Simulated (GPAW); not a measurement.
# AlP with and without local fields

AlP in the cubic space group F4̄3m, a = 5.463 Å. The response was computed with PBE in GPAW, in the random-phase approximation with local fields, on a mesh of 16 × 16 × 16 k-points, with Lorentzian lines of 0.20 eV full width, widened afterwards by a Gaussian of 0.30 eV to dampen the ripples of the k-mesh.

The dashed curve comes from the same bands and matrix elements, but takes the inner field as uniform.

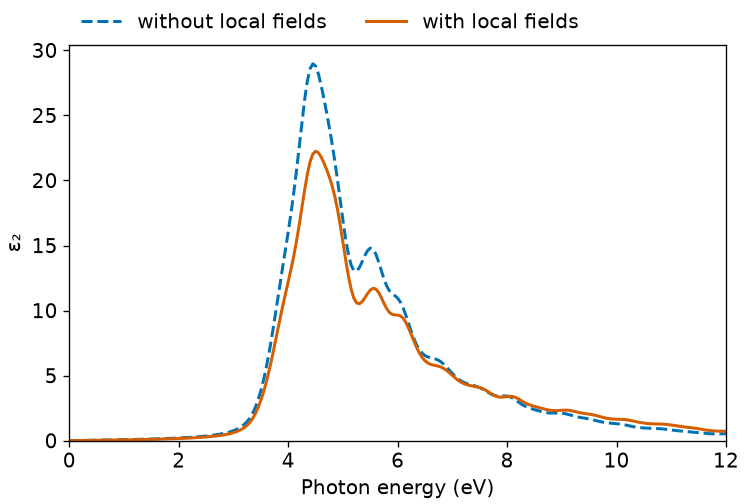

Local fields take the electrons' dielectric constant ε∞ from 8.65 to 7.51, a change of −13.1 %. Over the range shown they shrink the area under ε₂ by 13 %. The tallest peak of ε₂ stays near 4.5 eV while its height goes from 29.0 to 22.2.

Small bumps, above all near the onset, can be left over from the k-mesh. Excitons are missing, so measured absorption is stronger near its onset. The smallest gap of all, 1.58 eV on the mesh, is indirect; the weak absorption that sets in there needs phonons and is missing here. PBE as a rule gives too small gaps, so direct absorption probably starts at a higher energy in the real crystal.

Measured cost of this study's runs, whether or not they are used above (GPAW, PBE, AlP, 2 atoms, cutoff 450 eV), all on 1 thread of AMD EPYC 7B13 (Zen 3), shared host:

| run | k-mesh | local-field cutoff | wall time |
| --- | --- | --- | --- |
| SCF | 7×7×7 | – | 3.5 s |
| states at fixed density | 16×16×16 | – | 38 s |
| dielectric function | 16×16×16 | 60 eV | 7.9 s |

Each time is that of one step. Some steps read the files of earlier runs, which need not all be listed here.
